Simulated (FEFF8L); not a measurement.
# EXAFS of Cu₃Sn at the Cu K edge

Cu₃Sn, orthorhombic, space group Pmmn (No. 59), with a = 4.320 Å, b = 5.490 Å and c = 4.740 Å. The EXAFS of one Cu site was computed with FEFF from the structure: scattering paths within 5.5 Å, amplitude factor 1. Left: the oscillations, weighted by k². Right: the size of their Fourier transform over k from 3 to 14.5 1/Å. Ticks at the foot mark the neighbours' distances.

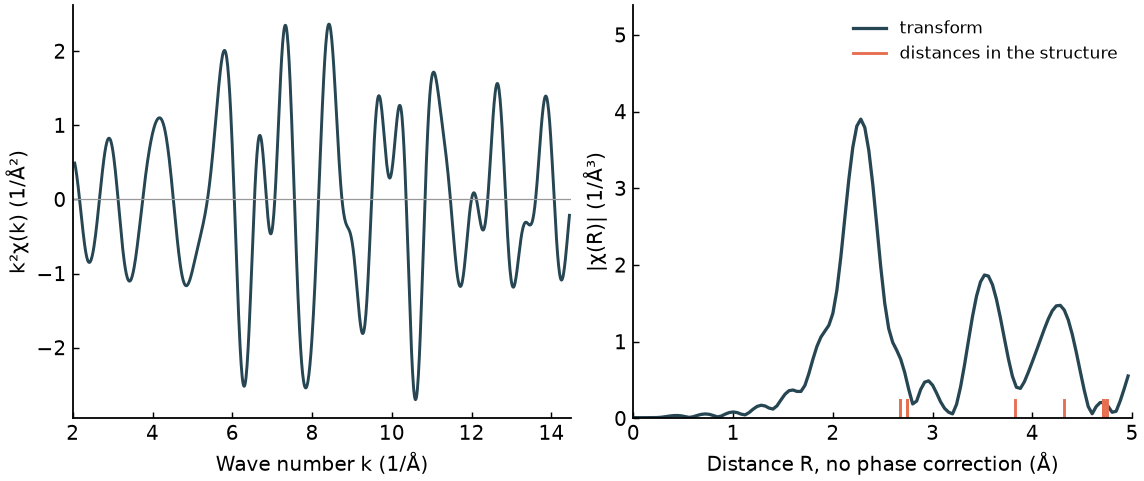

The nearest neighbours are four Sn at 2.68 to 2.74 Å, eight Cu at 2.68 to 2.74 Å, six Cu at 3.83 Å and two Cu at 4.32 Å. The transform's peaks needn't stand at these distances: no phase correction is made, shells interfere, scattering over several neighbours adds peaks of its own, and a heavy neighbour alone can give two peaks. The crystal has two inequivalent Cu sites, over which a measurement averages. The damping is that of 20 K in a Debye model with an assumed Debye temperature of 370 K. One Debye temperature serves for all pairs, so stiff bonds are damped too much and soft ones too little.

Measured cost: 9.6 s on 1 thread of Arm Neoverse V2, shared host (FEFF8L, EXAFS paths, Cu3Sn, core hole full).
